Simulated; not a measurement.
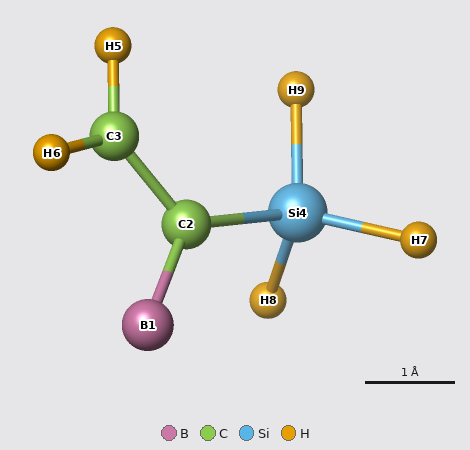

The input geometry (ball-and-stick view, seen at a tilt; atoms are numbered from 1 in the order of the input). Bond lengths as drawn: B–C 1.54 Å, C–C 1.36 Å, C–H 1.11 Å, C–Si 1.88 Å and H–Si 1.50 Å.

# Geometry relaxation of C₂H₅BSi

System: C₂H₅BSi.
Method: RKS PBE0-D4/def2-TZVP.

Figures and captions count atoms from 1; the log counts them from 0 in places.

**The input**
```yaml
crystal:
  periodic: [false, false, false]
  atoms:
    - {symbol: B, position_ang: [1.442667, -0.216936, -1.604108]}
    - {symbol: C, position_ang: [0.470988, 0.017436, -0.427928]}
    - {symbol: C, position_ang: [1.065738, 1.096206, 0.158334]}
    - {symbol: Si, position_ang: [-1.101614, -0.833569, 0.156673]}
    - {symbol: H, position_ang: [0.684628, 1.602986, 1.065851]}
    - {symbol: H, position_ang: [1.998339, 1.525475, -0.273350]}
    - {symbol: H, position_ang: [-2.135186, -0.775087, -0.932362]}
    - {symbol: H, position_ang: [-0.804266, -2.273052, 0.468413]}
    - {symbol: H, position_ang: [-1.621295, -0.143459, 1.388477]}
basis:
  gaussian: {orbitals: def2-TZVP}
hamiltonian: {xc: pbe0, dispersion: d4}
relax: {f_tol: 0.005, max_steps: 200}
```

Launched with:
```bash
dft run in.yaml --threads 2 --pin off --events-out ev --progress --plain --max-ram 4352MiB
```

**Output**
```
Functional definition: PBE0
  name "PBE0"
  cite "Adamo & Barone, J. Chem. Phys. 110, 6158 (1999) doi:10.1063/1.478522"
  cite "Perdew, Burke & Ernzerhof, Phys. Rev. Lett. 77, 3865 (1996) doi:10.1103/PhysRevLett.77.3865"
  parent pbe
  parameter a = 0.25
  parameter kappa = 0.804
  parameter beta = 0.06672455060314922
  exchange = (1 - a)*pbe_x(kappa = kappa, mu = beta*pi^2/3) + a*exact_x
  correlation = pbe_c(beta = beta)
1017 factors; their error is unknown
mean field evaluation 1: about -10693.9340 eV, gradient 4.6e1 eV
mean field evaluation 2: about -10689.9898 eV, gradient 5.8e1 eV
mean field evaluation 4: about -10699.1067 eV, gradient 3.0e0 eV
mean field evaluation 8: about -10699.1346 eV, gradient 4.3e-2 eV
mean field evaluation 16: about -10699.1644 eV, gradient 2.3e-5 eV
mean field -10699.16440448 eV, -393.1870397106 hartree, gradient 2.3e-5 eV, S^2 0.000000; 0 other end points of the search recorded, 0 dependent functions left out
the calculation of the forces begins
reference -10699.16443790 eV, -393.1870409386 hartree; 18, 18 occupied and 142, 142 virtual orbitals, 1017 factors
relax step   1: F+E_penalty+E_count = -10699.33187213 eV  Δ(F+E_penalty+E_count) = +0.000e0 eV  max|allowed force component| = 5.671e-1 eV/Å  Δτ_max = 0.0000 Å  (28 SCF iters, accepted)
these checks for a lower state are left out or cut short: starts, cluster_reference, orbital_swaps, neighbouring_geometries, increment
1017 factors; their error is unknown
mean field -10699.19771281 eV, -393.1882637690 hartree, gradient 1.1e-5 eV, S^2 0.000000; 0 other end points of the search recorded, 0 dependent functions left out
the calculation of the forces begins
reference -10699.19774612 eV, -393.1882649931 hartree; 18, 18 occupied and 142, 142 virtual orbitals, 1017 factors
relax step   2: F+E_penalty+E_count = -10699.36601024 eV  Δ(F+E_penalty+E_count) = -3.414e-2 eV  max|allowed force component| = 1.424e-1 eV/Å  Δτ_max = 0.0317 Å  (34 SCF iters, accepted)
these checks for a lower state are left out or cut short: starts, cluster_reference, orbital_swaps, neighbouring_geometries, increment
1017 factors; their error is unknown
mean field -10699.20059224 eV, -393.1883695863 hartree, gradient 1.1e-5 eV, S^2 0.000000; 0 other end points of the search recorded, 0 dependent functions left out
the calculation of the forces begins
reference -10699.20062549 eV, -393.1883708083 hartree; 18, 18 occupied and 142, 142 virtual orbitals, 1017 factors
relax step   3: F+E_penalty+E_count = -10699.36927221 eV  Δ(F+E_penalty+E_count) = -3.262e-3 eV  max|allowed force component| = 3.916e-2 eV/Å  Δτ_max = 0.0187 Å  (34 SCF iters, accepted)
these checks for a lower state are left out or cut short: starts, cluster_reference, orbital_swaps, neighbouring_geometries, increment
1017 factors; their error is unknown
mean field evaluation 32: about -10699.1704 eV, gradient 3.8e-1 eV
mean field -10699.20078908 eV, -393.1883768198 hartree, gradient 1.1e-5 eV, S^2 0.000000; 0 other end points of the search recorded, 0 dependent functions left out
the calculation of the forces begins
reference -10699.20082233 eV, -393.1883780418 hartree; 18, 18 occupied and 142, 142 virtual orbitals, 1017 factors
relax step   4: F+E_penalty+E_count = -10699.36949144 eV  Δ(F+E_penalty+E_count) = -2.192e-4 eV  max|allowed force component| = 3.171e-2 eV/Å  Δτ_max = 0.0037 Å  (34 SCF iters, accepted)
these checks for a lower state are left out or cut short: starts, cluster_reference, orbital_swaps, neighbouring_geometries, increment
1017 factors; their error is unknown
mean field -10699.20060393 eV, -393.1883700158 hartree, gradient 1.3e-5 eV, S^2 0.000000; 0 other end points of the search recorded, 0 dependent functions left out
the calculation of the forces begins
reference -10699.20063715 eV, -393.1883712367 hartree; 18, 18 occupied and 142, 142 virtual orbitals, 1017 factors
relax step   5: F+E_penalty+E_count = -10699.36963031 eV  Δ(F+E_penalty+E_count) = -1.389e-4 eV  max|allowed force component| = 3.790e-2 eV/Å  Δτ_max = 0.0419 Å  (32 SCF iters, accepted)
these checks for a lower state are left out or cut short: starts, cluster_reference, orbital_swaps, neighbouring_geometries, increment
1017 factors; their error is unknown
mean field -10699.20162668 eV, -393.1884076011 hartree, gradient 1.1e-5 eV, S^2 0.000000; 0 other end points of the search recorded, 0 dependent functions left out
the calculation of the forces begins
reference -10699.20165991 eV, -393.1884088224 hartree; 18, 18 occupied and 142, 142 virtual orbitals, 1017 factors
relax step   6: F+E_penalty+E_count = -10699.37059165 eV  Δ(F+E_penalty+E_count) = -9.613e-4 eV  max|allowed force component| = 8.549e-3 eV/Å  Δτ_max = 0.0179 Å  (34 SCF iters, accepted)
these checks for a lower state are left out or cut short: starts, cluster_reference, orbital_swaps, neighbouring_geometries, increment
1017 factors; their error is unknown
mean field -10699.20164313 eV, -393.1884082055 hartree, gradient 1.1e-5 eV, S^2 0.000000; 0 other end points of the search recorded, 0 dependent functions left out
the calculation of the forces begins
reference -10699.20167637 eV, -393.1884094272 hartree; 18, 18 occupied and 142, 142 virtual orbitals, 1017 factors
relax step   7: F+E_penalty+E_count = -10699.37062680 eV  Δ(F+E_penalty+E_count) = -3.514e-5 eV  max|allowed force component| = 9.426e-3 eV/Å  Δτ_max = 0.0067 Å  (34 SCF iters, accepted)
these checks for a lower state are left out or cut short: starts, cluster_reference, orbital_swaps, neighbouring_geometries, increment
1017 factors; their error is unknown
mean field evaluation 64: about -10699.2017 eV, gradient 4.0e-3 eV
mean field -10699.20166084 eV, -393.1884088567 hartree, gradient 1.1e-5 eV, S^2 0.000000; 0 other end points of the search recorded, 0 dependent functions left out
the calculation of the forces begins
reference -10699.20169409 eV, -393.1884100784 hartree; 18, 18 occupied and 142, 142 virtual orbitals, 1017 factors
relax step   8: F+E_penalty+E_count = -10699.37063093 eV  Δ(F+E_penalty+E_count) = -4.136e-6 eV  max|allowed force component| = 2.162e-3 eV/Å  Δτ_max = 0.0008 Å  (35 SCF iters, accepted)
```

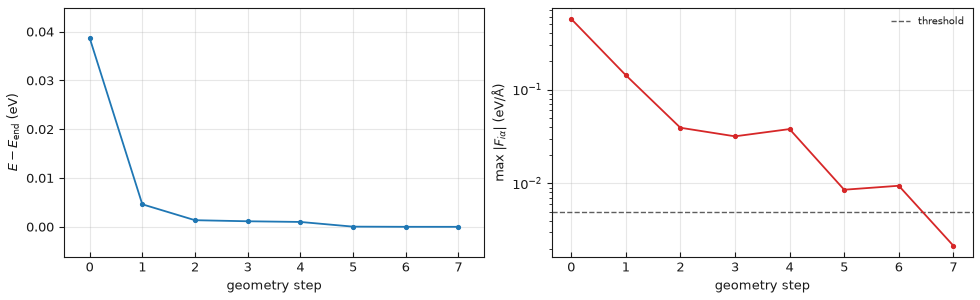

Progress of the relaxation, step by step (the first geometry is step 0 here and step 1 in the log).

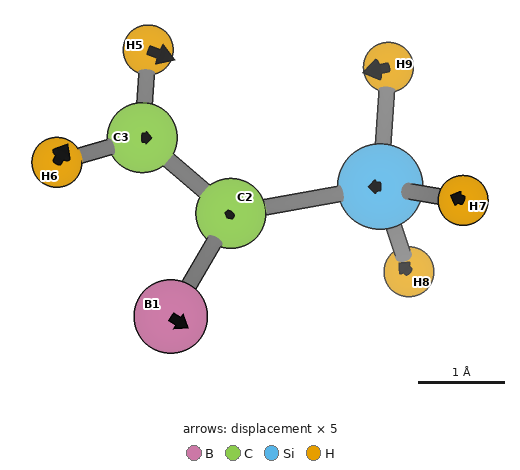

The starting structure with the displacements as black arrows, magnified 5 times (ball-and-stick view, seen at a tilt). The two geometries are laid on each other by the best rigid fit. The energy falls by 0.039 eV in 7 geometry steps. Largest force component: 0.57 eV/Å at the start, 0.0022 eV/Å at the end. The atom that moves furthest after the best rigid fit is H5 (0.069 Å). Largest moves by element: H 0.069 Å, B 0.051 Å, Si 0.031 Å, C 0.025 Å. Distances before and after: C3–H5 1.107 → 1.089 Å, Si4–H7 1.503 → 1.484 Å, Si4–H9 1.505 → 1.487 Å, C2–C3 1.364 → 1.346 Å. Among the angles that change: B1–C2–C3 100.0° → 103.4°. (Atoms are counted from 1 in the order of the input.)

```
1017 factors; their error is unknown
mean field -10699.20166084 eV, -393.1884088567 hartree, gradient 1.1e-5 eV, S^2 0.000000; 1 other end points of the search recorded, 0 dependent functions left out
the calculation of the forces begins
reference -10699.20169409 eV, -393.1884100784 hartree; 18, 18 occupied and 142, 142 virtual orbitals, 1017 factors
Total energy: -10699.37066418 eV, -393.1946196146 hartree
Atom 0 at     1.415863    -0.256469    -1.620670 Å, force     0.000653    -0.000222    -0.000869 eV/Å
Atom 1 at     0.482889     0.017485    -0.440544 Å, force     0.000501    -0.000052    -0.000433 eV/Å
Atom 2 at     1.045578     1.081901     0.162221 Å, force    -0.002162    -0.000014     0.001867 eV/Å
Atom 3 at    -1.076248    -0.816842     0.150314 Å, force     0.000462     0.000605     0.000165 eV/Å
Atom 4 at     0.637275     1.553544     1.054712 Å, force     0.000514     0.000563     0.000194 eV/Å
Atom 5 at     1.962415     1.532778    -0.227736 Å, force    -0.000143    -0.000934    -0.000809 eV/Å
Atom 6 at    -2.109417    -0.759078    -0.913992 Å, force     0.000153    -0.000059     0.000109 eV/Å
Atom 7 at    -0.793383    -2.238678     0.469517 Å, force    -0.000008     0.000177    -0.000105 eV/Å
Atom 8 at    -1.564973    -0.114642     1.366178 Å, force     0.000030    -0.000064    -0.000119 eV/Å
Dipole moment:    -0.308992     0.234258     0.544277 e Å
```

**Trajectory as extended XYZ (Å, eV, eV/Å), 8 frames, from step=1 to step=8**
```
9
Properties=species:S:1:pos:R:3:forces:R:3 step=1 energy=-10699.33187
B     1.4427   -0.2169   -1.6041   -0.2377   0.0331   0.2597
C     0.4710    0.0174   -0.4279    0.3807   0.5671   0.2354
C     1.0657    1.0962    0.1583   -0.1793  -0.2944  -0.1385
Si   -1.1016   -0.8336    0.1567    0.0436   0.0329  -0.0001
H     0.6846    1.6030    1.0659    0.1921  -0.2925  -0.5032
H     1.9983    1.5255   -0.2733   -0.4912  -0.2157   0.2434
H    -2.1352   -0.7751   -0.9324    0.2288  -0.0065   0.2324
H    -0.8043   -2.2731    0.4684   -0.0569   0.3139  -0.0675
H    -1.6213   -0.1435    1.3885    0.1199  -0.1379  -0.2616
9
Properties=species:S:1:pos:R:3:forces:R:3 step=2 energy=-10699.36601
B     1.4339   -0.2198   -1.6015   -0.1109  -0.0040   0.1061
C     0.4706    0.0174   -0.4297    0.0979   0.1029   0.0273
C     1.0535    1.0841    0.1576   -0.0163  -0.0420  -0.0366
Si   -1.0916   -0.8248    0.1573    0.0655   0.0315  -0.0415
H     0.6670    1.5807    1.0519    0.0524  -0.0828  -0.1279
H     1.9773    1.5132   -0.2588   -0.1424  -0.0402   0.0847
H    -2.1154   -0.7644   -0.9212    0.0416  -0.0077   0.0598
H    -0.7953   -2.2500    0.4668   -0.0216   0.0697  -0.0113
H    -1.6001   -0.1365    1.3776    0.0338  -0.0274  -0.0606
9
Properties=species:S:1:pos:R:3:forces:R:3 step=3 energy=-10699.36927
B     1.4301   -0.2269   -1.5987   -0.0235  -0.0174  -0.0087
C     0.4732    0.0158   -0.4305    0.0081  -0.0040  -0.0392
C     1.0489    1.0807    0.1577    0.0155   0.0114   0.0087
Si   -1.0853   -0.8208    0.1530    0.0188  -0.0042   0.0109
H     0.6638    1.5643    1.0535   -0.0234   0.0095   0.0076
H     1.9632    1.5202   -0.2546    0.0096   0.0038   0.0189
H    -2.1121   -0.7633   -0.9169   -0.0012   0.0031  -0.0071
H    -0.7959   -2.2418    0.4678   -0.0029  -0.0101   0.0017
H    -1.5859   -0.1282    1.3687   -0.0009   0.0080   0.0071
9
Properties=species:S:1:pos:R:3:forces:R:3 step=4 energy=-10699.36949
B     1.4301   -0.2297   -1.6012   -0.0239  -0.0152  -0.0069
C     0.4747    0.0154   -0.4321   -0.0009  -0.0036  -0.0317
C     1.0484    1.0804    0.1581    0.0162   0.0116   0.0069
Si   -1.0845   -0.8202    0.1528    0.0231  -0.0064   0.0071
H     0.6611    1.5618    1.0541   -0.0226   0.0095   0.0057
H     1.9621    1.5223   -0.2523    0.0113   0.0024   0.0183
H    -2.1121   -0.7627   -0.9164   -0.0003   0.0030  -0.0061
H    -0.7958   -2.2411    0.4685   -0.0040  -0.0093   0.0015
H    -1.5839   -0.1263    1.3685    0.0009   0.0081   0.0052
9
Properties=species:S:1:pos:R:3:forces:R:3 step=5 energy=-10699.36963
B     1.4171   -0.2516   -1.6281    0.0217  -0.0165  -0.0104
C     0.4835    0.0167   -0.4486   -0.0059  -0.0081   0.0379
C     1.0401    1.0811    0.1600    0.0320  -0.0195   0.0295
Si   -1.0722   -0.8185    0.1508   -0.0245   0.0373  -0.0320
H     0.6207    1.5530    1.0471    0.0053  -0.0060   0.0083
H     1.9678    1.5252   -0.2112   -0.0268   0.0266  -0.0369
H    -2.1094   -0.7575   -0.9089   -0.0142  -0.0091  -0.0002
H    -0.7972   -2.2409    0.4731    0.0171   0.0028  -0.0014
H    -1.5503   -0.1076    1.3658   -0.0047  -0.0074   0.0053
9
Properties=species:S:1:pos:R:3:forces:R:3 step=6 energy=-10699.37059
B     1.4205   -0.2528   -1.6213   -0.0077  -0.0025   0.0056
C     0.4833    0.0157   -0.4428    0.0085   0.0017  -0.0055
C     1.0440    1.0802    0.1618   -0.0003   0.0006   0.0014
Si   -1.0758   -0.8169    0.1499   -0.0031  -0.0017   0.0009
H     0.6336    1.5505    1.0539    0.0023   0.0016   0.0010
H     1.9611    1.5322   -0.2263    0.0006   0.0013  -0.0012
H    -2.1112   -0.7588   -0.9122    0.0009  -0.0003  -0.0008
H    -0.7952   -2.2387    0.4713    0.0012   0.0008  -0.0016
H    -1.5602   -0.1114    1.3656   -0.0025  -0.0015   0.0002
9
Properties=species:S:1:pos:R:3:forces:R:3 step=7 energy=-10699.37063
B     1.4155   -0.2571   -1.6210    0.0058  -0.0008  -0.0063
C     0.4832    0.0175   -0.4408   -0.0080   0.0017   0.0094
C     1.0453    1.0819    0.1625    0.0064   0.0011  -0.0049
Si   -1.0759   -0.8166    0.1502   -0.0043  -0.0036   0.0005
H     0.6369    1.5535    1.0550   -0.0006  -0.0006   0.0000
H     1.9621    1.5326   -0.2276   -0.0011   0.0012   0.0023
H    -2.1092   -0.7588   -0.9140    0.0006  -0.0002   0.0006
H    -0.7931   -2.2385    0.4695   -0.0003   0.0009  -0.0004
H    -1.5648   -0.1146    1.3662    0.0015   0.0003  -0.0012
9
Properties=species:S:1:pos:R:3:forces:R:3 step=8 energy=-10699.37063
B     1.4159   -0.2565   -1.6207    0.0007  -0.0002  -0.0009
C     0.4829    0.0175   -0.4405    0.0005  -0.0001  -0.0004
C     1.0456    1.0819    0.1622   -0.0022   0.0000   0.0019
Si   -1.0762   -0.8168    0.1503    0.0005   0.0006   0.0002
H     0.6373    1.5535    1.0547    0.0005   0.0006   0.0002
H     1.9624    1.5328   -0.2277   -0.0001  -0.0009  -0.0008
H    -2.1094   -0.7591   -0.9140    0.0002  -0.0001   0.0001
H    -0.7934   -2.2387    0.4695    0.0000   0.0002  -0.0001
H    -1.5650   -0.1146    1.3662    0.0000  -0.0001  -0.0001
```

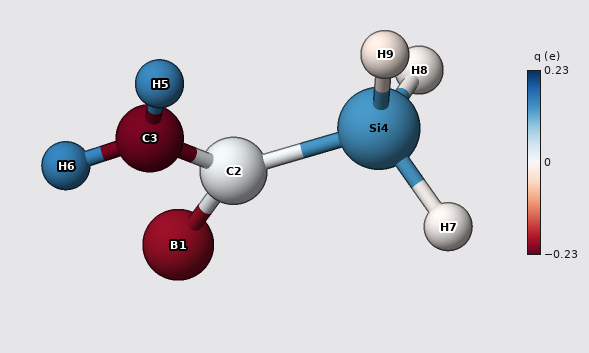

Mulliken charges, as the colour of each atom (ball-and-stick view, seen at a tilt; atoms are numbered from 1 in the order of the input). By element: B −0.20, C −0.22 to +0.01, Si +0.14 and H −0.02 to +0.15 e.

**Summary**

| quantity | value |
| --- | --- |
| outcome | converged |
| total energy | −10699.3707 eV |
| mean-field energy | −10699.2017 eV |
| dispersion energy | −0.1690 eV |
| SCF solution under orbital rotations | stable |
| largest force (length of the vector) at the end | 0.003 eV/Å |
| dipole moment | 3.21 D |
| hardware | 2 threads of Arm Neoverse V1, 95 GiB of memory available, shared host |
| wall time | 34 s (CPU time 66 s) |
| peak memory | 0.31 GiB |
